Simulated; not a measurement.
**Single-point calculation, with input and output: Na3Ca**

System: Na3Ca (P6₃/mmc, 8 atoms in the cell).
Method: DFT LDA, scalar-relativistic, plane waves, PAW, no spin polarisation.

The structure derives from a Materials Project entry. Figures and captions count atoms from 1; the log counts them from 0 in places.

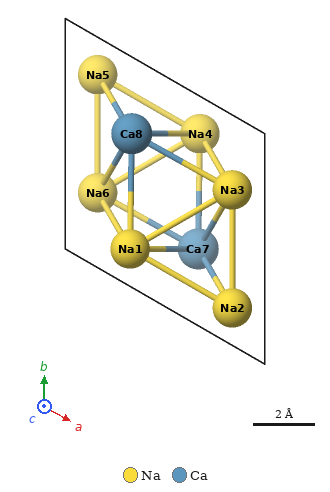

The structure (ball-and-stick view of the cell of the calculation, along the c axis; atoms are numbered from 1 in the order of the input). An atom can appear more than once, as a periodic image. Near neighbours in the periodic cell (some may lie outside the picture): Na has 4 Ca at 3.81 to 3.82 Å and 8 Na at 3.72 to 3.90 Å; Ca has 12 Na at 3.81 to 3.82 Å.

### Input
```yaml
crystal:
  lattice:
    - [7.6198397892, 0.0, 0.0]
    - [-3.8099198946, 6.5989748303, 0.0]
    - [0.0, 0.0, 6.1758272]
  atoms:
    - { symbol: Na, position: [0.32520744, 0.16260372, 0.75] }
    - { symbol: Na, position: [0.83739628, 0.16260372, 0.75] }
    - { symbol: Na, position: [0.83739628, 0.67479256, 0.75] }
    - { symbol: Na, position: [0.67479256, 0.83739628, 0.25] }
    - { symbol: Na, position: [0.16260372, 0.83739628, 0.25] }
    - { symbol: Na, position: [0.16260372, 0.32520744, 0.25] }
    - { symbol: Ca, position: [0.66666667, 0.33333333, 0.25] }
    - { symbol: Ca, position: [0.33333333, 0.66666667, 0.75] }
basis:
  ecutwfc: 420
  fft_grid_basis: typed
kpoints:
  mp_grid: { grid: [6, 6, 6] }
hamiltonian:
  xc: lda
  pseudopotentials: { kind: paw }
scf:
  occupations: { method: gaussian, width: 0.05 }
output:
  forces: true
  stress: true
  eigenvalues: true
  bader: true
  write_density: true
  volumetric_format: npy
```

Machine: 2 threads of Arm Neoverse N1, 98 GiB of memory available, shared host.

Launched with:
```bash
dft run input.yaml --threads 2 --pin off --max-ram 4096MiB --backend cpu --events-out ev --progress --plain --runs-dir out
```

### Log
```
Engine: dft, aarch64-unknown-linux-gnu
Pseudopotentials: kind: paw
Pseudopotential: Na, paw, valence charge 9, recommended cutoff 420 eV (normal), Na.paw
Pseudopotential: Ca, paw, valence charge 10, recommended cutoff 420 eV (normal), Ca.paw
Functional definition: SPW92
  exchange = slater_x
  correlation = pw_c
Crystal: 8 atoms, lattice volume = 310.540 Å³
Basis set: ecut = 420 eV, 6135 PW (Γ)
Bands: 45, of which v1, the nominal top of the filled ones, is band 37 counted from 1 (36 counted from 0)
Symmetry: 24 space group operations
Space group: P63/mmc (ITA 194), of the structure as read, at distance tolerance 6.8e-5 Å
k-points: 28 of 216
Non-local potential: Na, projectors of the file, l = 0: 3, l = 1: 2, l = 2: 1
Non-local potential: Ca, projectors of the file, l = 0: 3, l = 1: 2, l = 2: 2
PAW form: soft (Blöchl's): semilocal exchange-correlation on the pseudo side does not see the compensation charge
PAW frozen core: Na, regenerated for the run's functional, and the local potential with it (the file was generated under x = pbe(κ = 0.804, μ = 0.2195149727645171), c = pbe(β = 0.06672455060314922))
PAW frozen core: Ca, regenerated for the run's functional, and the local potential with it (the file was generated under x = pbe(κ = 0.804, μ = 0.2195149727645171), c = pbe(β = 0.06672455060314922))
PAW one-centre angular grid: Na, 110 points (default); XC on 64 Gauss nodes
PAW one-centre angular grid: Ca, 110 points (default); XC on 64 Gauss nodes
Initial density: superposition of atomic densities (neutral atoms: chi_scale 0, normalization atom), corrected by the library's trained network
Initial wavefunctions: pseudopotential atomic-orbital guess
Functional: x = slater, c = lda
SCF iter   1: F=—  HF=-12344.157871 eV  |F-HF|=—  |Δ(HF+E_count)|=         —  Δρ=4.99e-3  dr2=3.69e-2  ethr=1.77e-3  ⟨swp⟩=10.4  Hψ=6845  notcnv=0  defer=2
preconditioner: auto → Kerker (q_TF=auto, 2.148 Å⁻¹)  [metal: Δε(μ)=0.038 eV  Ē_g=2.327 eV  σ=0.050 eV  W_gap=0.40  n_scr=46 (ndim 8)  ℏωp=6.7 eV  f_vac=0.000  D(μ)=5.89/eV (n_scr^D=26)]
SCF iter   2: F=—  HF=-12344.140475 eV  |F-HF|=—  |Δ(HF+E_count)|=   1.74e-2  Δρ=1.51e-3  dr2=5.17e-3  ethr=4.99e-5  ⟨swp⟩=2.3  Hψ=2696  notcnv=0  defer=56
SCF iter   3: F=—  HF=-12344.140047 eV  |F-HF|=—  |Δ(HF+E_count)|=   4.28e-4  Δρ=5.12e-4  dr2=1.30e-3  ethr=6.99e-6  ⟨swp⟩=2.0  Hψ=1923  notcnv=0  defer=56
SCF iter   4: F=—  HF=-12344.140173 eV  |F-HF|=—  |Δ(HF+E_count)|=   1.26e-4  Δρ=1.45e-4  dr2=1.31e-4  ethr=1.76e-6  ⟨swp⟩=2.0  Hψ=1342  notcnv=0  defer=56
SCF iter   5: F=—  HF=-12344.140167 eV  |F-HF|=—  |Δ(HF+E_count)|=   6.22e-6  Δρ=3.95e-5  dr2=7.58e-6  ethr=1.77e-7  ⟨swp⟩=2.0  Hψ=1330  notcnv=0  defer=56
SCF iter   6: F=—  HF=-12344.140095 eV  |F-HF|=—  |Δ(HF+E_count)|=   7.13e-5  Δρ=1.15e-5  dr2=4.07e-7  ethr=1.02e-8  ⟨swp⟩=3.0  Hψ=2053  notcnv=0  defer=56
SCF iter   7: F=-12344.140096 eV  HF=-12344.140096 eV  |F-HF|=1.03e-8  |Δ(HF+E_count)|=   1.08e-7  Δρ=3.40e-6  dr2=6.34e-8  ethr=1.35e-10  ⟨swp⟩=11.1  Hψ=5043  notcnv=0
SCF 1 converged in 7 iterations: F = -12344.140096 eV  dr2 = 6.34e-8
  greatest PAW one-centre occupation: 0.999 electrons in one spin orbital (limit 2), on the Na atom at site 5 (counted from 0), in its partial waves of l = 0
SCF converged after 7 iterations
Free energy (F): -12344.140096 eV
Harris-Foulkes:  -12344.140096 eV  (|F-HF|=1.03e-8)
Internal energy: -12344.132678 eV  (E = F + TS)
E sigma→0 (E₀):  -12344.136387 eV
Entropy (-TS):   -0.007418 eV (-0.927 meV/atom)
Fermi energy:    2.390821 eV
--- Per-component energies (eV) ---
  E_band       = -1806.522091
  E_kinetic    = 1267.582510
  E_local      = -10390.790293  (includes V_loc(G=0)·N_el)
  E_nonlocal   = 833.801399
  E_hartree    = 3741.219082
  E_xc         = -489.834921
  E_vxc        = -625.433770  (∫ρ·V_xc dr)
  E_paw        = -3100.172882  (= ΣΔE_a)
  E_vpaw       = -374.124871  (= ΣTr[D̂ρ^β])
  E_aug_tail   = -0.000080  (compensation charges beyond the density's cutoff)
  E_ewald      = -4207.349165
  E_core_change = 1.411672  (= ΣΔE_core)
  E_smearing   = -0.007418  (= −TS)
  E_closure    = -0.000000  (closes the sum)
  Σ components = -12344.140096   (vs F -12344.140096, Δ=0.00e0)
--- Forces (eV/Å), atoms counted from 1 ---
  atom   1  Na     0.03818803     0.02204787     0.00000000
  atom   2  Na    -0.03818803     0.02204787     0.00000000
  atom   3  Na     0.00000000    -0.04409574     0.00000000
  atom   4  Na    -0.03818803    -0.02204787     0.00000000
  atom   5  Na     0.03818803    -0.02204787     0.00000000
  atom   6  Na    -0.00000000     0.04409574     0.00000000
  atom   7  Ca     0.00000000    -0.00000000     0.00000000
  atom   8  Ca    -0.00000000     0.00000000     0.00000000
  max |Σ_I F_I| component: 2.78e-17 eV/Å
--- Stress (GPa, compression-positive) ---
       -1.094389       0.000000       0.000000
        0.000000      -1.094389       0.000000
        0.000000       0.000000      -1.150364
  P = ⅓ Tr σ = -1.1130 GPa (-11.130 kbar)
--- Band table (eV; the first three rows and the last of 28) ---
  k-point 0: bands = ["-49.8129", "-49.8118", "-49.8118", "-49.8117", "-49.8112", "-49.8112", "-40.1000", "-40.1000", "-22.3382", "-22.3349", "-22.3330", "-22.3282", "-22.3282", "-22.3268", "-22.3268", "-22.3260", "-22.3260", "-22.3196", "-22.3146", "-22.3146", "-22.3140", "-22.3140", "-22.3131", "-22.3131", "-22.3118", "-22.3112", "-21.3044", "-21.3038", "-21.3038", "-21.3033", "-21.3027", "-21.3027", "-1.1191", "2.1011", "2.1421", "2.1421", "2.2522", "2.2522", "2.4317", "2.5677", "2.7687", "3.5489", "3.5489", "4.0752", "4.0752"]
  k-point 1: bands = ["-49.8128", "-49.8118", "-49.8118", "-49.8118", "-49.8112", "-49.8112", "-40.1000", "-40.1000", "-22.3381", "-22.3355", "-22.3311", "-22.3307", "-22.3307", "-22.3279", "-22.3279", "-22.3226", "-22.3226", "-22.3191", "-22.3150", "-22.3150", "-22.3140", "-22.3140", "-22.3125", "-22.3125", "-22.3125", "-22.3124", "-21.3044", "-21.3037", "-21.3037", "-21.3035", "-21.3028", "-21.3028", "-1.0026", "1.5996", "2.2238", "2.2238", "2.2653", "2.3099", "2.3099", "2.5449", "3.4373", "3.4373", "3.6494", "3.7983", "3.7983"]
  k-point 2: bands = ["-49.8126", "-49.8120", "-49.8116", "-49.8116", "-49.8113", "-49.8113", "-40.1000", "-40.1000", "-22.3379", "-22.3364", "-22.3324", "-22.3324", "-22.3302", "-22.3302", "-22.3268", "-22.3185", "-22.3185", "-22.3177", "-22.3161", "-22.3154", "-22.3154", "-22.3138", "-22.3138", "-22.3138", "-22.3123", "-22.3123", "-21.3044", "-21.3039", "-21.3035", "-21.3035", "-21.3029", "-21.3029", "-0.6566", "0.6723", "2.4482", "2.4482", "2.4703", "2.4703", "2.6647", "2.8824", "3.1826", "3.1826", "3.4033", "3.4033", "4.1333"]
  k-point 27: bands = ["-49.8120", "-49.8120", "-49.8117", "-49.8117", "-49.8115", "-49.8115", "-40.1000", "-40.1000", "-22.3313", "-22.3313", "-22.3303", "-22.3303", "-22.3302", "-22.3302", "-22.3216", "-22.3216", "-22.3202", "-22.3202", "-22.3178", "-22.3178", "-22.3167", "-22.3167", "-22.3148", "-22.3148", "-22.3135", "-22.3135", "-21.3047", "-21.3047", "-21.3036", "-21.3036", "-21.3031", "-21.3031", "0.8462", "0.8462", "1.1469", "1.1469", "1.1637", "1.1637", "3.3304", "3.3304", "3.4593", "3.4593", "3.8424", "3.8424", "4.1351"]
--- Bader charges: 8 sites ---
  site symbol  charge [e]  shift [e]
     0     Na      0.3114     0.0000
     1     Na      0.3114     0.0000
     2     Na      0.3114     0.0000
     3     Na      0.3114     0.0000
     4     Na      0.3113     0.0000
     5     Na      0.3113     0.0000
     6     Ca     -0.9340     0.0000
     7     Ca     -0.9341     0.0000
  estimated error of the sums over rays = 2.7e-4 e
```

### Results in brief

- outcome: converged
- space group (tolerance 0.01 Å): P6₃/mmc (194)
- electrons treated: 74
- free energy: −12344.1401 eV
- Fermi energy: 2.391 eV
- gap on the k-point mesh: none (metallic)
- pressure: −1.11 GPa
- largest force (length of the vector): 0.044 eV/Å
- wall time: 45 s (CPU time 87 s)
- peak memory: 0.61 GiB
